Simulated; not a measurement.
# C₁₁H₁₃FOTi: single points with varied inputs

How do the results and run time of C₁₁H₁₃FOTi respond when the settings are drawn wide?

Program: an electronic-structure code, Gaussian basis. Level of theory: the settings change from run to run. These are calculated values, not measurements.

**1. The relaxed structure**

An earlier PBE0-D4 in a triple-zeta def2 set relaxation fixed the geometry.

SMILES `C[O][Ti]12345678([F])([C@H]9[C@@H]1[C@@H]2[C@@H]3[C@H]94)[C@H]1[C@@H]5[C@@H]6[C@@H]7[C@H]18`, 27 atoms, charge 0, spin multiplicity 1.

Atoms are counted from 1 here; the program's logs count them from 0.

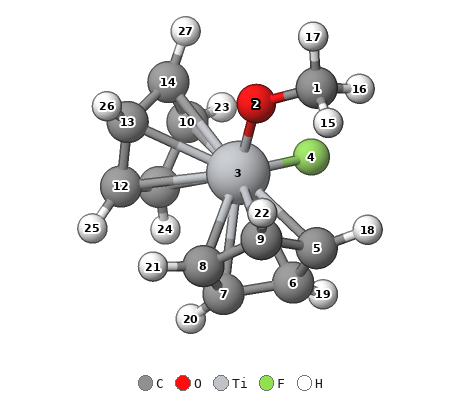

The structure; carbon grey, oxygen red, titanium light grey, fluorine green, hydrogen white; atoms are numbered from 1 in the order of the file.

As a file:

```tsv
atom	x (Å)	y (Å)	z (Å)
C1	-2.3024	-1.2704	1.2813
O2	-0.9467	-1.2091	0.9840
Ti3	-0.0740	-0.1465	-0.2490
F4	-1.1928	-0.5267	-1.6479
C5	-1.6244	1.6741	0.0939
C6	-0.7643	2.0618	-0.9563
C7	0.5317	2.1776	-0.4398
C8	0.4820	1.8498	0.9390
C9	-0.8556	1.5653	1.2640
C10	1.2674	-1.6140	-1.6362
C11	1.9466	-0.3844	-1.5183
C12	2.3268	-0.2302	-0.1669
C13	1.8500	-1.3424	0.5484
C14	1.2025	-2.2016	-0.3669
H15	-2.6388	-0.4090	1.8761
H16	-2.9100	-1.3059	0.3677
H17	-2.5052	-2.1764	1.8639
H18	-2.6748	1.4481	-0.0041
H19	-1.0475	2.1727	-1.9915
H20	1.4153	2.4500	-0.9958
H21	1.3132	1.8433	1.6268
H22	-1.2105	1.2509	2.2332
H23	0.7933	-1.9871	-2.5301
H24	2.1380	0.3129	-2.3200
H25	2.8786	0.6000	0.2445
H26	1.9295	-1.4976	1.6136
H27	0.6722	-3.1053	-0.1137
```

**2. B2GP-PLYP/def2-TZVPD**

Options: unrestricted orbitals, atoms shaken by 0.15 Å, a point charge of -1.00 e beside it.

The input, in.yaml:

```yaml
crystal:
  periodic: [false, false, false]
  atoms:
    - {symbol: C, position_ang: [-2.104265, -1.187919, 1.303257]}
    - {symbol: O, position_ang: [-1.122918, -1.268513, 1.047724]}
    - {symbol: Ti, position_ang: [-0.125161, -0.238703, -0.222610]}
    - {symbol: F, position_ang: [-1.127678, -0.344641, -1.669170]}
    - {symbol: C, position_ang: [-1.559120, 1.698299, -0.049593]}
    - {symbol: C, position_ang: [-0.598243, 1.957101, -0.978468]}
    - {symbol: C, position_ang: [0.568393, 2.483068, -0.385443]}
    - {symbol: C, position_ang: [0.739507, 1.857830, 1.045017]}
    - {symbol: C, position_ang: [-0.595466, 1.482602, 1.553813]}
    - {symbol: C, position_ang: [1.348091, -1.537392, -1.616300]}
    - {symbol: C, position_ang: [2.008904, -0.432810, -1.550421]}
    - {symbol: C, position_ang: [1.974550, -0.259168, 0.174703]}
    - {symbol: C, position_ang: [1.945797, -1.339176, 0.572595]}
    - {symbol: C, position_ang: [1.219457, -2.306824, -0.432954]}
    - {symbol: H, position_ang: [-2.500451, -0.186678, 2.048032]}
    - {symbol: H, position_ang: [-3.142518, -1.305361, 0.357477]}
    - {symbol: H, position_ang: [-2.413964, -2.093259, 1.692725]}
    - {symbol: H, position_ang: [-2.568431, 1.503439, 0.158365]}
    - {symbol: H, position_ang: [-1.019579, 2.186518, -1.981310]}
    - {symbol: H, position_ang: [1.298212, 2.529094, -0.834176]}
    - {symbol: H, position_ang: [1.144508, 1.475550, 1.588424]}
    - {symbol: H, position_ang: [-1.237892, 1.454699, 2.277398]}
    - {symbol: H, position_ang: [0.553323, -2.102535, -2.463144]}
    - {symbol: H, position_ang: [2.180281, 0.604618, -2.448391]}
    - {symbol: H, position_ang: [2.833523, 0.796035, 0.283129]}
    - {symbol: H, position_ang: [2.084848, -1.322477, 1.659444]}
    - {symbol: H, position_ang: [0.766768, -2.990261, 0.086421]}
basis:
  gaussian: {orbitals: def2-TZVPD, point_charges: [{charge: -1.00, position_ang: [6.443, -0.987, 0.713]}]}
magnetization: {spin_polarized: true, initial_magnetization: 0}
hamiltonian: {xc: {name: B2GP-PLYP}}
```

Command:

```console
$ dft run in.yaml --threads 10 --pin off --events-out ev --progress --plain --max-ram 110592MiB --backend cuda --devices 0, --max-vram 75GiB
```

What it wrote:

```text
Functional definition: B2GP-PLYP
  name "B2GP-PLYP"
  cite "Karton, Tarnopolsky, Lamère, Schatz & Martin, J. Phys. Chem. A 112, 12868 (2008) doi:10.1021/jp801805p"
  cite "Becke, Phys. Rev. A 38, 3098 (1988) doi:10.1103/PhysRevA.38.3098"
  cite "Lee, Yang & Parr, Phys. Rev. B 37, 785 (1988) doi:10.1103/PhysRevB.37.785"
  parameter a = 0.65
  parameter c = 0.36
  exchange = (1 - a)*b88_x + a*exact_x
  correlation = (1 - c)*lyp_c + c*(mp2_os + mp2_ss)
4478 factors; integrals over basis functions are off by at most 1.1e-3 eV
mean field evaluation 1: about -39407.8784 eV, gradient 6.9e1 eV
mean field evaluation 2: about -39408.0641 eV, gradient 6.9e1 eV
mean field evaluation 4: about -39422.0129 eV, gradient 3.9e1 eV
mean field evaluation 8: about -39428.3768 eV, gradient 4.7e-1 eV
mean field evaluation 16: about -39428.3886 eV, gradient 8.9e-3 eV
mean field evaluation 32: about -39428.2977 eV, gradient 1.4e0 eV
mean field evaluation 64: about -39428.3871 eV, gradient 8.8e-2 eV
mean field -39428.38859878 eV, -1448.9665554834 hartree, gradient 9.8e-6 eV, S^2 0.000000; 6 other end points of the search recorded, 0 dependent functions left out
18 core orbitals not correlated: weight in the atoms' cores, before any rotation towards them, 1.000 or more for the frozen orbitals, at most 0.000 for the correlated occupied ones
reference -39428.38880863 eV, -1448.9665631954 hartree; 41, 41 occupied and 593, 593 virtual orbitals, 4478 factors
second order -88.97396538 eV of doubles, -0.00000000 eV of singles
Total energy: -39460.41943617 eV, -1450.1436670463 hartree
```

Run time: 22 s. Hardware: 1 × H100 with 10 threads of AMD EPYC 7R13, shared host; peak host memory 7 GiB.

⟨S²⟩ 0.000.

**3. B3LYP5/cc-pVDZ**

The input, in.yaml:

```yaml
crystal:
  periodic: [false, false, false]
  atoms:
    - {symbol: C, position_ang: [-2.302408, -1.270360, 1.281306]}
    - {symbol: O, position_ang: [-0.946710, -1.209104, 0.983981]}
    - {symbol: Ti, position_ang: [-0.073992, -0.146496, -0.248984]}
    - {symbol: F, position_ang: [-1.192846, -0.526747, -1.647911]}
    - {symbol: C, position_ang: [-1.624370, 1.674054, 0.093944]}
    - {symbol: C, position_ang: [-0.764294, 2.061814, -0.956309]}
    - {symbol: C, position_ang: [0.531709, 2.177621, -0.439830]}
    - {symbol: C, position_ang: [0.481975, 1.849813, 0.939020]}
    - {symbol: C, position_ang: [-0.855618, 1.565331, 1.263960]}
    - {symbol: C, position_ang: [1.267397, -1.613959, -1.636174]}
    - {symbol: C, position_ang: [1.946637, -0.384365, -1.518320]}
    - {symbol: C, position_ang: [2.326801, -0.230236, -0.166907]}
    - {symbol: C, position_ang: [1.849968, -1.342388, 0.548353]}
    - {symbol: C, position_ang: [1.202450, -2.201592, -0.366851]}
    - {symbol: H, position_ang: [-2.638782, -0.408977, 1.876129]}
    - {symbol: H, position_ang: [-2.909972, -1.305944, 0.367705]}
    - {symbol: H, position_ang: [-2.505221, -2.176444, 1.863910]}
    - {symbol: H, position_ang: [-2.674813, 1.448121, -0.004081]}
    - {symbol: H, position_ang: [-1.047529, 2.172719, -1.991468]}
    - {symbol: H, position_ang: [1.415342, 2.449991, -0.995848]}
    - {symbol: H, position_ang: [1.313152, 1.843310, 1.626820]}
    - {symbol: H, position_ang: [-1.210541, 1.250893, 2.233232]}
    - {symbol: H, position_ang: [0.793298, -1.987070, -2.530088]}
    - {symbol: H, position_ang: [2.138047, 0.312933, -2.320003]}
    - {symbol: H, position_ang: [2.878559, 0.600005, 0.244484]}
    - {symbol: H, position_ang: [1.929533, -1.497630, 1.613572]}
    - {symbol: H, position_ang: [0.672236, -3.105312, -0.113653]}
basis:
  gaussian: {orbitals: cc-pVDZ}
hamiltonian: {xc: {name: B3LYP5}}
output: {forces: true}
```

Launched as before.

What it wrote (excerpt; [...] marks lines left out):

```text
Functional definition: B3LYP5
  name "B3LYP5"
  cite "Stephens, Devlin, Chabalowski & Frisch, J. Phys. Chem. 98, 11623 (1994) doi:10.1021/j100096a001"
  cite "Becke, Phys. Rev. A 38, 3098 (1988) doi:10.1103/PhysRevA.38.3098"
  cite "Lee, Yang & Parr, Phys. Rev. B 37, 785 (1988) doi:10.1103/PhysRevB.37.785"
  cite "Vosko, Wilk & Nusair, Can. J. Phys. 58, 1200 (1980) doi:10.1139/p80-159"
[...]
2717 factors; integrals over basis functions are off by at most 1.1e-3 eV
[...]
mean field -39491.20986010 eV, -1451.2751942552 hartree, gradient 2.5e-5 eV, S^2 0.000000; 0 other end points of the search recorded, 0 dependent functions left out
[...]
reference -39491.21029476 eV, -1451.2752102288 hartree; 59, 59 occupied and 231, 231 virtual orbitals, 2717 factors
Total energy: -39491.21029476 eV, -1451.2752102288 hartree
[...]
Atom 17 at    -2.674813     1.448121    -0.004081 Å, force    -0.323149    -0.046936    -0.034539 eV/Å
Atom 18 at    -1.047529     2.172719    -1.991468 Å, force    -0.092838     0.061725    -0.317773 eV/Å
Atom 19 at     1.415342     2.449991    -0.995848 Å, force     0.260183     0.109186    -0.168615 eV/Å
Atom 20 at     1.313152     1.843310     1.626820 Å, force     0.248872     0.009607     0.218694 eV/Å
Atom 21 at    -1.210541     1.250893     2.233232 Å, force    -0.106515    -0.066293     0.301851 eV/Å
Atom 22 at     0.793298    -1.987070    -2.530088 Å, force    -0.121982    -0.129864    -0.281392 eV/Å
Atom 23 at     2.138047     0.312933    -2.320003 Å, force     0.070927     0.204851    -0.255610 eV/Å
Atom 24 at     2.878559     0.600005     0.244484 Å, force     0.191298     0.232393     0.122371 eV/Å
Atom 25 at     1.929533    -1.497630     1.613572 Å, force     0.034180    -0.054734     0.325067 eV/Å
Atom 26 at     0.672236    -3.105312    -0.113653 Å, force    -0.146761    -0.291618     0.070524 eV/Å
Dipole moment:     0.252459     0.275527     0.225837 e Å
```

Run time: 3 s. Hardware: 1 × H100 with 10 threads of AMD EPYC 7R13, shared host.

Largest force 0.426 eV/Å, dipole 2.10 D.

**4. r2SCANh/cc-pVTZ**

This run has atoms shaken by 0.03 Å, D3(BJ) dispersion.

The input, in.yaml:

```yaml
crystal:
  periodic: [false, false, false]
  atoms:
    - {symbol: C, position_ang: [-2.315489, -1.234104, 1.263217]}
    - {symbol: O, position_ang: [-0.902499, -1.202581, 1.002497]}
    - {symbol: Ti, position_ang: [-0.104586, -0.152108, -0.237542]}
    - {symbol: F, position_ang: [-1.185516, -0.506799, -1.620801]}
    - {symbol: C, position_ang: [-1.585651, 1.736523, 0.048569]}
    - {symbol: C, position_ang: [-0.761766, 2.012961, -0.923669]}
    - {symbol: C, position_ang: [0.473204, 2.215107, -0.432653]}
    - {symbol: C, position_ang: [0.538090, 1.826908, 0.918927]}
    - {symbol: C, position_ang: [-0.860892, 1.594948, 1.222998]}
    - {symbol: C, position_ang: [1.229981, -1.582816, -1.625496]}
    - {symbol: C, position_ang: [1.916080, -0.415596, -1.478976]}
    - {symbol: C, position_ang: [2.321681, -0.202175, -0.139621]}
    - {symbol: C, position_ang: [1.836793, -1.375796, 0.495601]}
    - {symbol: C, position_ang: [1.177018, -2.272061, -0.432132]}
    - {symbol: H, position_ang: [-2.603796, -0.487131, 1.811671]}
    - {symbol: H, position_ang: [-2.918018, -1.389666, 0.345945]}
    - {symbol: H, position_ang: [-2.509234, -2.206360, 1.885656]}
    - {symbol: H, position_ang: [-2.644894, 1.421514, -0.054980]}
    - {symbol: H, position_ang: [-1.007680, 2.161204, -1.916535]}
    - {symbol: H, position_ang: [1.415044, 2.453625, -0.937307]}
    - {symbol: H, position_ang: [1.328175, 1.814318, 1.614228]}
    - {symbol: H, position_ang: [-1.230566, 1.219231, 2.233623]}
    - {symbol: H, position_ang: [0.817295, -2.013693, -2.522779]}
    - {symbol: H, position_ang: [2.130879, 0.327289, -2.307405]}
    - {symbol: H, position_ang: [2.889098, 0.633700, 0.258173]}
    - {symbol: H, position_ang: [1.964023, -1.503909, 1.544378]}
    - {symbol: H, position_ang: [0.704567, -3.078521, -0.079873]}
basis:
  gaussian: {orbitals: cc-pVTZ}
hamiltonian: {xc: {name: r2SCANh}, dispersion: d3bj}
```

The command is unchanged.

What it wrote (excerpt; [...] marks lines left out):

```text
Warning: the engine holds no damping parameters fitted to this dispersion correction and functional, so the run takes those fitted to r2scanh beside the three-body term, which d3bj leaves out (hamiltonian.dispersion, under Limitations)
Functional definition: r2SCANh
  name "r2SCANh"
  cite "Bursch, Neugebauer, Ehlert & Grimme, J. Chem. Phys. 156, 134105 (2022) doi:10.1063/5.0086040"
  cite "Furness, Kaplan, Ning, Perdew & Sun, J. Phys. Chem. Lett. 11, 8208 (2020) doi:10.1021/acs.jpclett.0c02405"
  cite "Furness, Kaplan, Ning, Perdew & Sun, J. Phys. Chem. Lett. 11, 9248 (2020) doi:10.1021/acs.jpclett.0c03077"
  parent r2scan
[...]
3422 factors; their error is unknown
[...]
mean field -39495.93475251 eV, -1451.4488308488 hartree, gradient 1.1e-5 eV, S^2 0.000000; 0 other end points of the search recorded, 0 dependent functions left out
reference -39495.93477351 eV, -1451.4488316205 hartree; 59, 59 occupied and 581, 581 virtual orbitals, 3422 factors
Total energy: -39496.25904166 eV, -1451.4607482549 hartree
```

Wall time 3.3 s (1 × H100 with 10 threads of AMD EPYC 7R13, shared host).

**5. PBE/aug-pcseg-2**

Options: charge -1, multiplicity 2, restricted open-shell orbitals, atoms shaken by 0.15 Å, D4 dispersion.

The input, in.yaml:

```yaml
crystal:
  periodic: [false, false, false]
  atoms:
    - {symbol: C, position_ang: [-2.294204, -1.083589, 1.419089]}
    - {symbol: O, position_ang: [-0.749500, -1.231829, 0.882411]}
    - {symbol: Ti, position_ang: [-0.214246, -0.283333, -0.214238]}
    - {symbol: F, position_ang: [-1.207118, -0.624298, -1.580364]}
    - {symbol: C, position_ang: [-1.397808, 1.668691, 0.229757]}
    - {symbol: C, position_ang: [-0.706998, 1.994718, -1.075543]}
    - {symbol: C, position_ang: [0.252284, 2.240061, -0.432428]}
    - {symbol: C, position_ang: [0.290907, 2.029678, 0.897837]}
    - {symbol: C, position_ang: [-0.869523, 1.439488, 1.280682]}
    - {symbol: C, position_ang: [1.340657, -1.588369, -1.810110]}
    - {symbol: C, position_ang: [2.002371, -0.268257, -1.361566]}
    - {symbol: C, position_ang: [2.446871, -0.246674, -0.330826]}
    - {symbol: C, position_ang: [1.481371, -1.171924, 0.428872]}
    - {symbol: C, position_ang: [1.467395, -2.356718, -0.562457]}
    - {symbol: H, position_ang: [-2.599771, -0.394100, 2.054417]}
    - {symbol: H, position_ang: [-2.884748, -1.453122, 0.149074]}
    - {symbol: H, position_ang: [-2.400353, -2.300167, 1.834230]}
    - {symbol: H, position_ang: [-2.516557, 1.639510, -0.144479]}
    - {symbol: H, position_ang: [-1.191916, 2.155959, -2.025064]}
    - {symbol: H, position_ang: [1.092545, 2.399743, -1.185763]}
    - {symbol: H, position_ang: [1.279379, 1.860084, 1.519099]}
    - {symbol: H, position_ang: [-0.884811, 1.271451, 2.334205]}
    - {symbol: H, position_ang: [0.847495, -2.148305, -2.632918]}
    - {symbol: H, position_ang: [2.127149, 0.336760, -2.188958]}
    - {symbol: H, position_ang: [3.130930, 0.557598, 0.228004]}
    - {symbol: H, position_ang: [1.741291, -1.515311, 1.649903]}
    - {symbol: H, position_ang: [0.706568, -3.157617, -0.143166]}
basis:
  gaussian: {orbitals: aug-pcseg-2}
total_charge: -1
magnetization: {spin_polarized: false, initial_magnetization: 1}
hamiltonian: {xc: {name: PBE}, dispersion: d4}
```

The command is unchanged.

What it wrote (excerpt; [...] marks lines left out):

```text
Functional definition: PBE
  name "PBE"
  cite "Perdew, Burke & Ernzerhof, Phys. Rev. Lett. 77, 3865 (1996) doi:10.1103/PhysRevLett.77.3865"
  parent pbe
[...]
3896 factors; their error is unknown
[...]
mean field -39465.28184014 eV, -1450.3223570965 hartree, gradient 1.1e-5 eV, S^2 0.750000; 10 other end points of the search recorded, 7 dependent functions left out
reference -39465.28193826 eV, -1450.3223607022 hartree; 60, 59 occupied and 911, 912 virtual orbitals, 3896 factors
Total energy: -39466.32796301 eV, -1450.3608014026 hartree
```

Wall time 29 s (1 × H100 with 10 threads of AMD EPYC 7R13, shared host); peak host memory 2.7 GiB.

**6. B2PLYP/def2-TZVPP**

Options: atoms shaken by 0.03 Å, finite nuclei.

The input, in.yaml:

```yaml
crystal:
  periodic: [false, false, false]
  atoms:
    - {symbol: C, position_ang: [-2.328806, -1.278555, 1.305213]}
    - {symbol: O, position_ang: [-0.968830, -1.185126, 1.001847]}
    - {symbol: Ti, position_ang: [-0.121515, -0.125340, -0.235129]}
    - {symbol: F, position_ang: [-1.266577, -0.511738, -1.690600]}
    - {symbol: C, position_ang: [-1.620832, 1.727629, 0.055247]}
    - {symbol: C, position_ang: [-0.807885, 2.061046, -1.030797]}
    - {symbol: C, position_ang: [0.568301, 2.185155, -0.415670]}
    - {symbol: C, position_ang: [0.452116, 1.855490, 0.963872]}
    - {symbol: C, position_ang: [-0.873393, 1.579220, 1.205154]}
    - {symbol: C, position_ang: [1.272809, -1.637977, -1.640193]}
    - {symbol: C, position_ang: [1.917278, -0.378611, -1.511948]}
    - {symbol: C, position_ang: [2.309625, -0.222689, -0.101258]}
    - {symbol: C, position_ang: [1.838940, -1.356279, 0.567398]}
    - {symbol: C, position_ang: [1.188295, -2.203233, -0.377378]}
    - {symbol: H, position_ang: [-2.638975, -0.406643, 1.850257]}
    - {symbol: H, position_ang: [-2.918739, -1.326514, 0.331187]}
    - {symbol: H, position_ang: [-2.508678, -2.200691, 1.873265]}
    - {symbol: H, position_ang: [-2.659413, 1.446124, -0.016359]}
    - {symbol: H, position_ang: [-1.066059, 2.157087, -2.035464]}
    - {symbol: H, position_ang: [1.395959, 2.421633, -0.984430]}
    - {symbol: H, position_ang: [1.345150, 1.827137, 1.603557]}
    - {symbol: H, position_ang: [-1.225349, 1.232837, 2.210369]}
    - {symbol: H, position_ang: [0.781757, -1.969151, -2.495517]}
    - {symbol: H, position_ang: [2.170539, 0.288548, -2.311818]}
    - {symbol: H, position_ang: [2.876286, 0.596569, 0.226230]}
    - {symbol: H, position_ang: [1.954603, -1.540520, 1.612608]}
    - {symbol: H, position_ang: [0.686996, -3.095895, -0.086885]}
basis:
  gaussian: {orbitals: def2-TZVPP, nuclear_model: gaussian}
hamiltonian: {xc: {name: B2PLYP}}
output: {forces: true}
```

Same command.

What it wrote (excerpt; [...] marks lines left out):

```text
Functional definition: B2PLYP
  name "B2PLYP"
  cite "Grimme, J. Chem. Phys. 124, 034108 (2006) doi:10.1063/1.2148954"
  cite "Becke, Phys. Rev. A 38, 3098 (1988) doi:10.1103/PhysRevA.38.3098"
  cite "Lee, Yang & Parr, Phys. Rev. B 37, 785 (1988) doi:10.1103/PhysRevB.37.785"
[...]
3963 factors; integrals over basis functions are off by at most 1.1e-3 eV
[...]
mean field -39464.76332801 eV, -1450.3033021271 hartree, gradient 3.3e-6 eV, S^2 0.000000; 0 other end points of the search recorded, 0 dependent functions left out
18 core orbitals not correlated: weight in the atoms' cores, before any rotation towards them, 1.000 or more for the frozen orbitals, at most 0.000 for the correlated occupied ones
reference -39464.76357117 eV, -1450.3033110630 hartree; 41, 41 occupied and 590, 590 virtual orbitals, 3963 factors
second order -93.72995229 eV of doubles, -0.00000000 eV of singles
[...]
Atom 17 at    -2.659413     1.446124    -0.016359 Å, force    -0.041245     0.155913    -0.028325 eV/Å
Atom 18 at    -1.066059     2.157087    -2.035464 Å, force    -0.288170     0.109988    -1.249399 eV/Å
Atom 19 at     1.395959     2.421633    -0.984430 Å, force     1.654964     0.419895    -0.716290 eV/Å
Atom 20 at     1.345150     1.827137     1.603557 Å, force    -0.963036    -0.049180    -0.031735 eV/Å
Atom 21 at    -1.225349     1.232837     2.210369 Å, force     0.138835     0.491675    -1.308354 eV/Å
Atom 22 at     0.781757    -1.969151    -2.495517 Å, force    -0.558009    -0.570148    -1.211413 eV/Å
Atom 23 at     2.170539     0.288548    -2.311818 Å, force    -0.083621     0.193055    -0.093232 eV/Å
Atom 24 at     2.876286     0.596569     0.226230 Å, force     0.503982     0.699690     0.680113 eV/Å
Atom 25 at     1.954603    -1.540520     1.612608 Å, force    -0.132783    -0.135103     0.344936 eV/Å
Atom 26 at     0.686996    -3.095895    -0.086885 Å, force    -0.276532    -0.389509    -0.094285 eV/Å
Dipole moment:     0.271622     0.267448     0.294740 e Å
```

Run time: 10 s. Hardware: 1 × H100 with 10 threads of AMD EPYC 7R13, shared host; peak host memory 7.2 GiB.

Largest force 4.685 eV/Å, dipole 2.31 D.

[end of part 1 of 2]
